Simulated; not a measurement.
# Magnetic order in a calculation of NaGdO₂

NaGdO₂ (space group I4₁/amd, No. 141). Collinear spins, LDA+U. Arrows show the moments; their direction in space is only a way to draw them. Other atoms are drawn small. Thin lines mark a cell that repeats in the calculation.

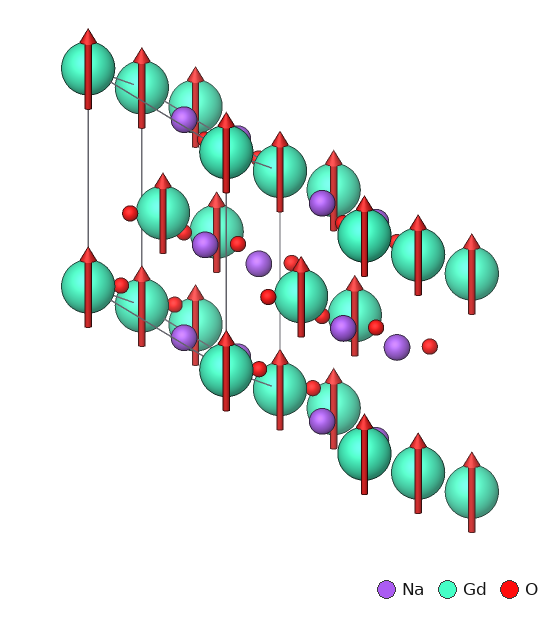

The Gd atoms carry 6.85 μB each, as the program attributes them to the atoms. All Gd moments point the same way: the order is ferromagnetic. Whether this order is the lowest in energy takes runs of other orders to tell.

The run (SCF, LDA+U, spin-polarised, NaGdO2, 8 atoms, k-mesh 10×10×10, cutoff 420 eV) took 14 s on 4 threads of Intel Xeon Platinum 8559C (Emerald Rapids), shared host.
